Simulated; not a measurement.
# λ, α²F and ρ(T) of MoP2 (Cmc2_1)

Question: is the lattice of MoP2 (Cmc2_1) stable, and if so, what are its coupling constant and resistivity?

Program: an electronic-structure code. Level of theory: DFT PBEsol, scalar-relativistic, plane waves, PAW; PAW set soft_1. Results are calculated unless marked as measured.

### 1. Starting point

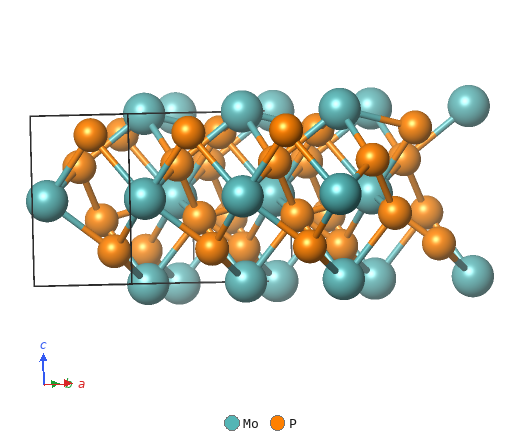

The cell as given, from a free direction (molybdenum teal, phosphorus orange). 3×1×1 cells are drawn. This picture shows the conventional cell, with its axes. Some periodic images of atoms are drawn too.

### 2. Relaxing cell and atoms

The structure is brought to rest under this functional.

The input, input.yaml:

```yaml
crystal:
  lattice:
    - [1.5816962839, -5.5984783355, 0.0]
    - [1.5816962839, 5.5984783355, 0.0]
    - [0.0, 0.0, 4.99442287]
  atoms:
    - { symbol: Mo, position: [0.90647496, 0.09352504, 0.49906604] }
    - { symbol: Mo, position: [0.09352504, 0.90647496, 0.99906604] }
    - { symbol: P, position: [0.5691203, 0.4308797, 0.38022744] }
    - { symbol: P, position: [0.4308797, 0.5691203, 0.88022744] }
    - { symbol: P, position: [0.29964667, 0.70035333, 0.19570753] }
    - { symbol: P, position: [0.70035333, 0.29964667, 0.69570753] }
kpoints:
  mp_grid: { grid: [8, 8, 6] }
hamiltonian:
  xc: pbesol
  pseudopotentials: { kind: paw, paw: { folder: soft_1 }, xc_functional: pbe }
scf:
  occupations: { method: gaussian, width: 0.1 }
output:
  forces: true
  stress: true
  eigenvalues: true
relax:
  adjacent_minimum: "off"
  f_tol: 0.005
  max_steps: 80
  cell: { stress_tol: 0.05 }
```

Command:

```sh
dft run input.yaml --threads 16 --pin off --max-ram 92160MiB --backend cuda --events-out ev --progress --plain --runs-dir out --max-vram 78GiB
```

Numbers of over 12 decimals in the logs are rounded to 6 here.

The program printed:

```text
Engine: dft, aarch64-unknown-linux-gnu
Pseudopotentials: kind: paw
Pseudopotential: Mo, paw, valence charge 14, recommended cutoff 420 eV (normal), soft_1/Mo.paw
Pseudopotential: P, paw, valence charge 5, recommended cutoff 420 eV (normal), soft_1/P.paw
Functional definition: PBEsol
  exchange = pbesol_x
  correlation = pbesol_c
[...]
Crystal: 6 atoms, lattice volume = 88.452 Å³
Basis set: ecut = 420 eV, 1743 PW (Γ), exchange–correlation on 80×80×72 points (8 copies of the dense FFT grid, shifted against one another)
Bands: 30, of which v1, the nominal top of the filled ones, is band 24 counted from 1 (23 counted from 0)
Symmetry: 4 space group operations
Space group: Cmc21 (ITA 36), of the structure as read, at distance tolerance 4.5e-5 Å
k-points: 84 of 384 (time reversal used)
Non-local potential: Mo, projectors of the file, l = 0: 3, l = 1: 2, l = 2: 2, l = 3: 1
Non-local potential: P, projectors of the file, l = 0: 2, l = 1: 2, l = 2: 1
PAW form: soft (Blöchl's): semilocal exchange-correlation on the pseudo side does not see the compensation charge
PAW frozen core: Mo, regenerated for the run's functional, and the local potential with it (the file was generated under x = pbe(κ = 0.804, μ = 0.219515), c = pbe(β = 0.066725))
PAW frozen core: P, regenerated for the run's functional, and the local potential with it (the file was generated under x = pbe(κ = 0.804, μ = 0.219515), c = pbe(β = 0.066725))
PAW one-centre angular grid: Mo, 590 points (default); XC on 64 Gauss nodes
PAW one-centre angular grid: P, 110 points (default); XC on 64 Gauss nodes
Initial density: superposition of atomic densities (chi_scale 0.1, normalization cell, long waves kept (reshape's long-wave potential 0.00 eV rms))
Initial wavefunctions: pseudopotential atomic-orbital guess
[...]
Functional: x = pbesol(κ = 0.804, μ = 0.123457), c = pbesol(β = 0.046)
SCF iter   1: F=—  HF=-12760.800197 eV  |F-HF|=—  |Δ(HF+E_count)|=         —  Δρ=8.35e-2  dr2=8.22e0  ethr=3.10e-3  ⟨swp⟩=7.2  Hψ=13022  notcnv=0
preconditioner: auto → Kerker (q_TF=auto, 2.464 Å⁻¹)  [metal: Δε(μ)=0.018 eV  Ē_g=7.958 eV  σ=0.100 eV  W_gap=0.10  n_scr=22 (ndim 8)  ℏωp=22.3 eV  f_vac=0.000  D(μ)=1.03/eV (n_scr^D=4)]
SCF iter   2: F=—  HF=-12759.324491 eV  |F-HF|=—  |Δ(HF+E_count)|=    1.48e0  Δρ=4.27e-2  dr2=1.80e0  ethr=3.10e-3  ⟨swp⟩=3.7  Hψ=5608  notcnv=0  defer=56
[...]
SCF iter   8: F=-12758.921012 eV  HF=-12758.921012 eV  |F-HF|=3.75e-9  |Δ(HF+E_count)|=   3.48e-8  Δρ=3.02e-6  dr2=8.43e-9  ethr=2.08e-10  ⟨swp⟩=11.0  Hψ=13560  notcnv=0
SCF 1 converged in 8 iterations: F = -12758.921012 eV  dr2 = 8.43e-9
  greatest PAW one-centre occupation: 0.999 electrons in one spin orbital (limit 2), on the Mo atom at site 1 (counted from 0), in its partial waves of l = 0
relax step   1: F+E_penalty+E_count = -12758.92101221 eV  Δ(F+E_penalty+E_count) = +0.000e0 eV  max|allowed force component| = 3.272e-1 eV/Å  Δτ_max = 0.0000 Å  P = -4.087 GPa  Ω = 88.452 Å³  (8 SCF iters, dr2 threshold 1.00e-7 eV, accepted)
[...]
Crystal: 6 atoms, lattice volume = 84.869 Å³
Basis set: ecut = 420 eV, 1651 PW (Γ), exchange–correlation on 80×80×72 points (8 copies of the dense FFT grid, shifted against one another)
[...]
iter 1 solved again at ethr=7.42e-5 eV; its pass at ethr=3.10e-3 eV (dr2=3.56e-2 eV) is discarded
SCF iter   1: F=—  HF=-12758.942880 eV  |F-HF|=—  |Δ(HF+E_count)|=         —  Δρ=6.46e-3  dr2=3.59e-2  ethr=7.42e-5  ⟨swp⟩=1.0  Hψ=13839  notcnv=0
preconditioner: auto → Kerker (q_TF=auto, 2.481 Å⁻¹)  [metal: Δε(μ)=0.054 eV  Ē_g=7.714 eV  σ=0.100 eV  W_gap=0.30  n_scr=22 (ndim 8)  ℏωp=22.8 eV  f_vac=0.000  D(μ)=1.17/eV (n_scr^D=4)]
SCF iter   2: F=—  HF=-12758.936617 eV  |F-HF|=—  |Δ(HF+E_count)|=   6.26e-3  Δρ=3.79e-3  dr2=1.33e-2  ethr=7.42e-5  ⟨swp⟩=1.0  Hψ=2520  notcnv=0
[...]
SCF iter   6: F=-12758.933048 eV  HF=-12758.933048 eV  |F-HF|=3.50e-9  |Δ(HF+E_count)|=   4.68e-8  Δρ=5.05e-6  dr2=1.79e-8  ethr=1.04e-9  ⟨swp⟩=3.6  Hψ=11792  notcnv=0
SCF 2 converged in 6 iterations: F = -12758.933048 eV  dr2 = 1.79e-8
relax step   2: F+E_penalty+E_count = -12758.93304805 eV  Δ(F+E_penalty+E_count) = -1.204e-2 eV  max|allowed force component| = 2.643e-1 eV/Å  Δτ_max = 0.0607 Å  P = +2.194 GPa  Ω = 84.869 Å³  energy of the carried Pulay correction = +3.993e-4 eV  (6 SCF iters, dr2 threshold 6.00e-7 eV, accepted)
[...]
relax step   3: F+E_penalty+E_count = -12758.96272538 eV  Δ(F+E_penalty+E_count) = -2.968e-2 eV  max|allowed force component| = 5.548e-2 eV/Å  Δτ_max = 0.0285 Å  P = -0.044 GPa  Ω = 86.228 Å³  energy of the carried Pulay correction = +2.458e-4 eV  (6 SCF iters, dr2 threshold 6.00e-7 eV, accepted)
[...]
relax step   4: F+E_penalty+E_count = -12758.96308059 eV  Δ(F+E_penalty+E_count) = -3.552e-4 eV  max|allowed force component| = 3.717e-2 eV/Å  Δτ_max = 0.0019 Å  P = +0.031 GPa  Ω = 86.202 Å³  energy of the carried Pulay correction = +2.488e-4 eV  (6 SCF iters, dr2 threshold 1.92e-7 eV, accepted)
[...]
relax step   5: F+E_penalty+E_count = -12758.96295986 eV  Δ(F+E_penalty+E_count) = +1.207e-4 eV  max|allowed force component| = 4.160e-2 eV/Å  Δτ_max = 0.0034 Å  P = -0.246 GPa  Ω = 86.297 Å³  energy of the carried Pulay correction = +2.382e-4 eV  (6 SCF iters, dr2 threshold 8.63e-8 eV, rejected (line search))
[...]
relax step   6: F+E_penalty+E_count = -12758.96322602 eV  Δ(F+E_penalty+E_count) = -1.454e-4 eV  max|allowed force component| = 3.806e-3 eV/Å  Δτ_max = 0.0017 Å  P = +0.012 GPa  Ω = 86.207 Å³  energy of the carried Pulay correction = +2.482e-4 eV  (7 SCF iters, accepted)
[...]
SCF iter   8: F=-12758.962989 eV  HF=-12758.962989 eV  |F-HF|=0.00e0  |Δ(HF+E_count)|=  3.64e-12  Δρ=4.67e-10  dr2=1.93e-16  ethr=1.00e-12  ⟨swp⟩=1.1  Hψ=5924  notcnv=0
SCF 7 converged in 8 iterations: F = -12758.962989 eV  dr2 = 1.93e-16
relax step   7: F+E_penalty+E_count = -12758.96298949 eV  Δ(F+E_penalty+E_count) = +2.365e-4 eV  max|allowed force component| = 3.792e-3 eV/Å  Δτ_max = 0.0000 Å  P = +0.010 GPa  Ω = 86.207 Å³  stress off target by 2.28e-2 GPa  SCF on the basis re-selected at this cell (its energy is not comparable with the rows above)  (8 SCF iters)
basis re-selected at this cell: Δ(F+E_penalty+E_count) = +2.365e-4 eV, ΔP = -0.001 GPa vs the last step (what re-selecting the basis moved, of the pressure what is left beyond the Pulay correction that the steps carried, after the strain that the cell walked since its last selection, with what the two solves' SCF thresholds leave and, on support functions, any second-order correction that the steps lacked; it is no m [...]
SCF converged after 8 iterations
Free energy (F): -12758.962989 eV
Harris-Foulkes:  -12758.962989 eV  (|F-HF|=0.00e0)
Internal energy: -12758.957264 eV  (E = F + TS)
E sigma→0 (E₀):  -12758.960127 eV
Entropy (-TS):   -0.005725 eV (-0.954 meV/atom)
Fermi energy:    14.857017 eV
--- Per-component energies (eV) ---
  E_band       = -122.803511
  E_kinetic    = 1133.571562
  E_local      = -2453.285152  (includes V_loc(G=0)·N_el)
  E_nonlocal   = 429.551247
  E_hartree    = 906.095151
  E_xc         = -646.013864
  E_vxc        = -691.968051  (∫ρ·V_xc dr)
  E_paw        = -8481.885652  (= ΣΔE_a)
  E_vpaw       = -352.863513  (= ΣTr[D̂ρ^β])
  E_aug_tail   = 0.000093  (compensation charges beyond the density's cutoff)
  E_ewald      = -3647.593633
  E_core_change = 0.602984  (= ΣΔE_core)
  E_smearing   = -0.005725  (= −TS)
  E_closure    = -0.000000  (closes the sum)
  Σ components = -12758.962989   (vs F -12758.962989, Δ=0.00e0)
--- Forces (eV/Å), atoms counted from 1 ---
  atom   1  Mo     0.00000000    -0.00049106     0.00379179
  atom   2  Mo    -0.00000000     0.00049106     0.00379179
  atom   3  P      0.00000000    -0.00179423    -0.00167092
  atom   4  P      0.00000000     0.00179423    -0.00167092
  atom   5  P      0.00000000     0.00092819    -0.00212074
  atom   6  P     -0.00000000    -0.00092819    -0.00212074
  max |Σ_I F_I| component: 2.52e-7 eV/Å
--- Stress (GPa, compression-positive) ---
        0.007551       0.000000      -0.000000
        0.000000       0.022795       0.000000
       -0.000000       0.000000      -0.000105
  P = ⅓ Tr σ = 0.0101 GPa (0.101 kbar)
--- Band table (eV; the first three rows and the last of 84) ---
  k-point 0: bands = [... 20 lower, 12.9135, 13.4882, 13.7124, 14.0699, 15.2938, 15.9870, 16.2960, 16.7820, ... 2 higher]
  k-point 1: bands = [... 20 lower, 13.4368, 13.5657, 13.6775, 14.3357, 15.4334, 16.0451, 16.4747, 17.0782, ... 2 higher]
  k-point 2: bands = [... 20 lower, 13.7386, 13.7587, 14.1391, 14.6693, 15.7280, 16.0555, 16.8898, 17.2618, ... 2 higher]
  k-point 83: bands = [... 20 lower, 13.3136, 13.3136, 13.8386, 13.8386, 16.1064, 16.1064, 17.5461, 17.5461, ... 2 higher]
--- Relaxed structure (6 steps of the walk, 5 accepted, 1 SCFs on fresh bases) ---
  F+E_penalty+E_count = -12758.96298949 eV   max|allowed force component| = 3.792e-3 eV/Å   (the final SCF, on the basis selected at the relaxed cell)
  cell:  # Å, volume = 86.2067 Å³
    - [1.563239, -5.568013, 0.0]
    - [1.563239, 5.568013, 0.0]
    - [0.0, 0.0, 4.952054]
  atoms:
    - { symbol: Mo, position: [0.906848, 0.093152, 0.497675] }
    - { symbol: Mo, position: [0.093152, 0.906848, 0.997675] }
    - { symbol: P, position: [0.569925, 0.430075, 0.379845] }
    - { symbol: P, position: [0.430075, 0.569925, 0.879845] }
    - { symbol: P, position: [0.296812, 0.703188, 0.197481] }
    - { symbol: P, position: [0.703188, 0.296812, 0.697481] }
```

Elapsed: 13 s, on 1 × NVIDIA GB200 with 16 threads of Arm Neoverse V2, shared host; peak memory 1.1 GiB; 37 s of CPU time.

Relaxation path:

| step | energy less that of the first step (eV) | largest force component (eV/Å) | pressure (GPa) | volume (Å³) |
| --- | --- | --- | --- | --- |
| 1 | 0.0000 | 0.3272 | -4.09 | 88.45 |
| 2 | -0.0120 | 0.2643 | 2.19 | 84.87 |
| 3 | -0.0417 | 0.0555 | -0.04 | 86.23 |
| 4 | -0.0421 | 0.0372 | 0.03 | 86.20 |
| 5 | -0.0419 | 0.0416 | -0.25 | 86.30 |
| 6 | -0.0422 | 0.0038 | 0.01 | 86.21 |
| 7* | -0.0420 | 0.0038 | 0.01 | 86.21 |

Relaxation steps marked * repeat the geometry before them on a plane-wave basis chosen anew for their cell, so energy and pressure can jump there. Relaxation step 5 was tried and not accepted.

The run keeps the 4 symmetry operations that it works with, so distortions that break them were not tested.

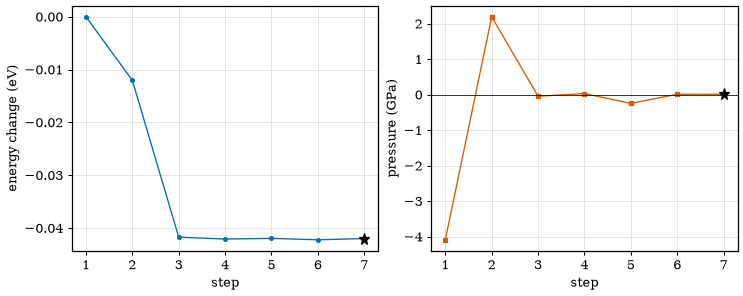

Energy and pressure along the relaxation. Stars mark steps on a basis chosen anew.

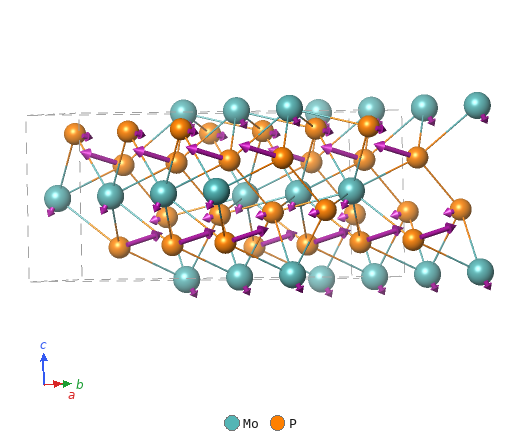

Displacements in the relaxation, exaggerated, measured against the changing cell; the longest in the cell stands for 0.03 Å. 3×1×1 conventional cells are drawn. Some periodic images of atoms are drawn too.

| conventional cell, symmetrised | before | after | change |
| --- | --- | --- | --- |
| a (Å) | 3.163 | 3.126 | -1.2 % |
| b (Å) | 11.197 | 11.136 | -0.5 % |
| c (Å) | 4.994 | 4.952 | -0.8 % |
| volume (Å³/atom) | 14.74 | 14.37 | -2.5 % |

The atoms that moved most (Å, as changes of fractional coordinates times the final cell):

| atom | dx | dy | dz | length |
| --- | --- | --- | --- | --- |
| P5 | 0.000 | 0.032 | 0.009 | 0.033 |
| P6 | 0.000 | -0.032 | 0.009 | 0.033 |
| P3 | 0.000 | -0.009 | -0.002 | 0.009 |
| P4 | 0.000 | 0.009 | -0.002 | 0.009 |
| Mo2 | 0.000 | 0.004 | -0.007 | 0.008 |
| Mo1 | 0.000 | -0.004 | -0.007 | 0.008 |

Numbers from this step:

| Quantity | Value |
| --- | --- |
| pressure | 0.01008 GPa |
| volume per atom | 14.37 Å³/atom |
| metallic on mesh | yes |
| gap on the k-mesh | 0 eV |

The largest force is now 0.0038 eV/Å and the largest stress component 0.023 GPa.

### 3. Relaxing tightly for phonons

Phonons are second derivatives about the minimum, so the remaining forces must be small: the thresholds are tightened.

The input, input.yaml:

```yaml
crystal:
  lattice:
    - [1.5632393289, -5.5680130328, 0.0]
    - [1.5632393289, 5.5680130328, 0.0]
    - [0.0, 0.0, 4.9520538429]
  atoms:
    - { symbol: Mo, position: [0.9068484711, 0.0931515289, 0.4976750654] }
    - { symbol: Mo, position: [0.0931515289, 0.9068484711, 0.9976750654] }
    - { symbol: P, position: [0.5699251268, 0.4300748732, 0.3798451335] }
    - { symbol: P, position: [0.4300748732, 0.5699251268, 0.8798451335] }
    - { symbol: P, position: [0.2968121095, 0.7031878905, 0.1974808112] }
    - { symbol: P, position: [0.7031878905, 0.2968121095, 0.6974808112] }
kpoints:
  mp_grid: { grid: [10, 10, 6] }
hamiltonian:
  xc: pbesol
  pseudopotentials: { kind: paw, paw: { folder: soft_1 }, xc_functional: pbe }
scf:
  occupations: { method: methfessel_paxton, width: 0.2 }
output:
  forces: true
  stress: true
  eigenvalues: true
relax:
  adjacent_minimum: "off"
  f_tol: 0.001
  max_steps: 60
  cell: { stress_tol: 0.01 }
```

The program printed:

```text
[the first part of the log is left out]
  E_closure    = -0.000000  (closes the sum)
  Σ components = -12758.958735   (vs F -12758.958735, Δ=0.00e0)
--- Forces (eV/Å), atoms counted from 1 ---
  atom   1  Mo     0.00000000    -0.00000238    -0.00012441
  atom   2  Mo     0.00000000     0.00000238    -0.00012441
  atom   3  P      0.00000000    -0.00012733     0.00021656
  atom   4  P      0.00000000     0.00012733     0.00021656
  atom   5  P      0.00000000     0.00015492    -0.00009202
[...]
--- Relaxed structure (5 steps of the walk, 4 accepted, 1 SCFs on fresh bases) ---
[...]
cell:  # Å, volume = 86.1815 Å³
    - [1.561856, -5.572234, 0.0]
    - [1.561856, 5.572234, 0.0]
    - [0.0, 0.0, 4.951239]
  atoms:
    - { symbol: Mo, position: [0.906673, 0.093327, 0.497690] }
    - { symbol: Mo, position: [0.093327, 0.906673, 0.997690] }
    - { symbol: P, position: [0.569916, 0.430084, 0.379894] }
    - { symbol: P, position: [0.430084, 0.569916, 0.879894] }
    - { symbol: P, position: [0.296743, 0.703257, 0.197417] }
    - { symbol: P, position: [0.703257, 0.296743, 0.697417] }
[key lines of the parts left out:]
P = ⅓ Tr σ = 0.0010 GPa (0.010 kbar)
```

It took 14 s on 1 × NVIDIA GB200 with 16 threads; peak memory 1.1 GiB.

Little changed from the start: no atom moved by 0.005 Å and no cell edge by 0.1 %.

This step gave:

```
pressure        : 0.001008 GPa
volume per atom : 14.36 Å³/atom
```

The largest force is now 2.2e-4 eV/Å and the largest stress component 0.0028 GPa, small enough for phonons.

(Continued in part 2 of 3.)

[Logs are printed without paths, hosts, clocks, repeated set-up lines and the standing remarks that a program may print on its own settings, such as how far it seeks lower states.]

[Hosts, paths, dates, database ids (printed as entryN), source tags and the programs' standing remarks are cut or masked in the printed files.]
